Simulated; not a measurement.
# Cu₃SbS₄: crystal structure

Cu₃SbS₄ (space group I4̄2m, No. 121); a = 5.340 Å and c = 10.638 Å. Cell and atoms were relaxed with PBEsol.

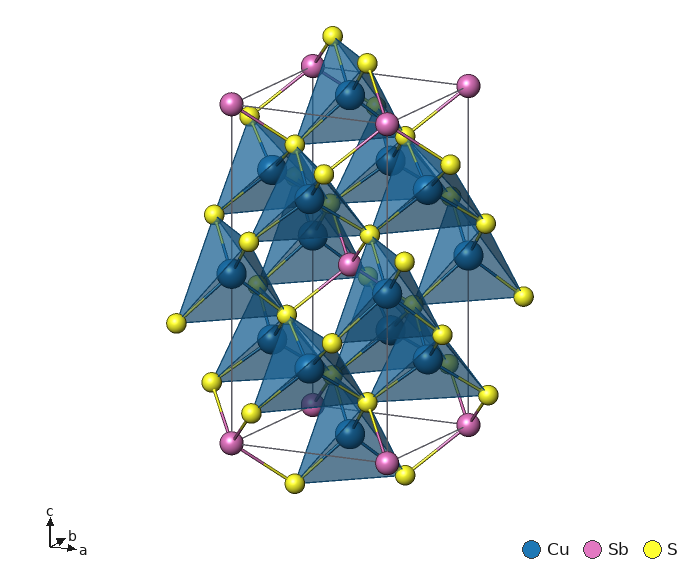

The Cu atoms sit inside the shaded polyhedra. Thin lines mark the conventional cell. Atoms beyond the cell are drawn where they complete the neighbours of those inside.

Around each Cu lie four S, at the corners of a tetrahedron, 2.26 Å away. Around each Sb lie four S, at the corners of a regular tetrahedron, 2.47 Å away. The CuS₄ tetrahedra share corners with one another. No two SbS₄ tetrahedra have an atom in common. Each S is bound to three Cu and one Sb. The bonds link all atoms into one three-dimensional net.

The conventional cell holds 2 formula units in 303.4 Å³, which makes a density of 4.82 g/cm³.

Cost of the run (cell relaxation, PBEsol, Cu3SbS4, 8 atoms, k-mesh 10×10×10, cutoff 420 eV): 6.5 min of wall time on 1 thread of Arm Neoverse V1, shared host.
